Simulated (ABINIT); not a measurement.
# Phonon dispersion of Rh by LDA, PBEsol and PBE

Rhodium (Rh) in the cubic space group Fm3̄m. Each set was computed in ABINIT at the lattice constants that its functional gives at zero pressure. All runs share their settings: phonons by linear response on a 4 × 4 × 4 mesh of wavevectors (a plane-wave cutoff of 1088 eV and 12 × 12 × 12 k-points).

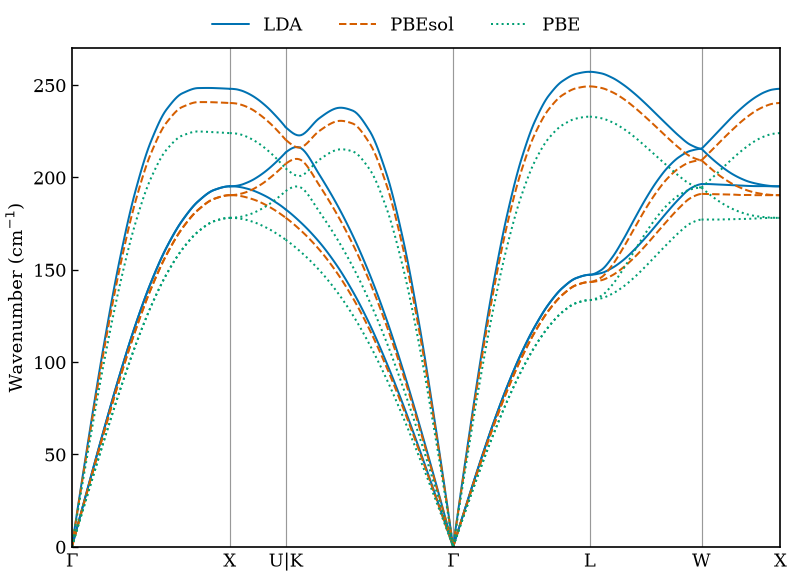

| functional | lattice constants | highest frequency on the path |
| --- | --- | --- |
| LDA | a = 3.757 Å | 257 cm⁻¹ |
| PBEsol | a = 3.783 Å | 249 cm⁻¹ |
| PBE | a = 3.833 Å | 233 cm⁻¹ |

The larger the cell, the lower the top of the spectrum: from LDA to PBE the volume grows by 6.2 % and the highest frequency falls by 9.4 %. At X the lowest branch lies at 195 cm⁻¹ (LDA), 190 cm⁻¹ (PBEsol) and 178 cm⁻¹ (PBE).

Measured cost of this study's runs, whether or not they are used above (ABINIT, Rh, 1 atom, k-mesh 12×12×12, cutoff 40 Ha), on shared hosts:

| run | level | q-mesh | hardware | wall time |
| --- | --- | --- | --- | --- |
| single point | LDA | – | 8 MPI ranks of Arm Neoverse V2 | 5.8 s |
| phonons by linear response | LDA | 4×4×4 | 8 MPI ranks of Arm Neoverse V2 | 22 min |
| phonon dispersion | LDA | 4×4×4 | 1 thread of Arm Neoverse V2 | 0.59 s |
| single point | PBEsol | – | 4 MPI ranks of Arm Neoverse V1 | 13 s |
| phonons by linear response | PBEsol | 4×4×4 | 4 MPI ranks of Arm Neoverse V1 | 55 min |
| phonon dispersion | PBEsol | 4×4×4 | 1 thread of Arm Neoverse V1 | 0.52 s |
| single point | PBE | – | 8 MPI ranks of Arm Neoverse V1 | 7.7 s |
| phonons by linear response | PBE | 4×4×4 | 8 MPI ranks of Arm Neoverse V1 | 30 min |
| phonon dispersion | PBE | 4×4×4 | 1 thread of Arm Neoverse V1 | 0.54 s |

Each time is that of one step. Some steps read the files of earlier runs, which need not all be listed here.
